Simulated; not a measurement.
# Spin-resolved bands of monolayer 1T-TiBr₂

A single sheet of 1T-TiBr₂, cut from the crystal (space group P3̄m1), with relaxed atoms (a = 3.629 Å in the plane). The run ends with a net moment of 1.4 μB a cell. Calculated with the PBEsol functional (a plane-wave cutoff of 420 eV and 12 × 12 × 1 k-points). Zero is the Fermi level.

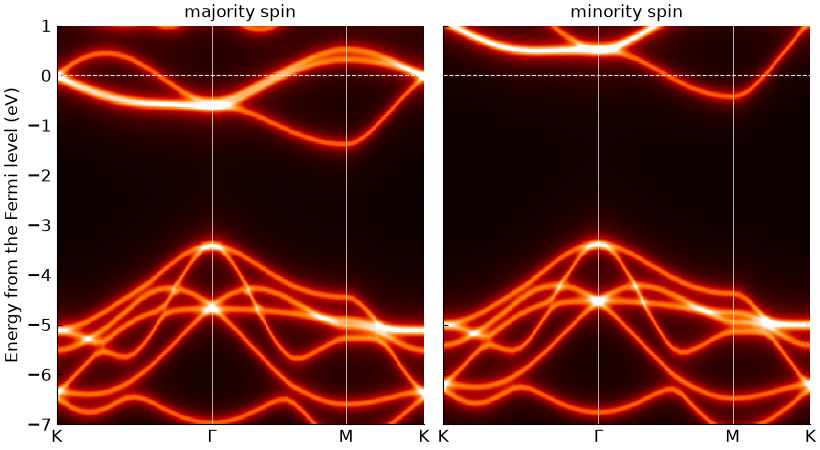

Both spins have states at or near the Fermi level along this path. At Γ, 9 majority and 6 minority levels are filled in the window shown. The state was reached from one start with typed moments; other magnetic orders weren't compared here. Without a Hubbard U or exact exchange the splitting between the spins often comes out too small in compounds of this kind. For this picture levels are drawn 160 meV wide (full width at half height), and joined by number between the computed points, so a crossing can look like a narrow gap; bright means much weight. Whether TiBr₂ takes this crystal structure at room conditions isn't tested here. Spin–orbit coupling is left out.

Cost of the run (SCF, states at listed k-points, fields at the nuclei and DOS, PBEsol, spin-polarised, TiBr2, 3 atoms, k-mesh 12×12×1, cutoff 420 eV): 29 s of wall time on 2 threads of Intel Xeon 6975P-C (Granite Rapids), shared host.
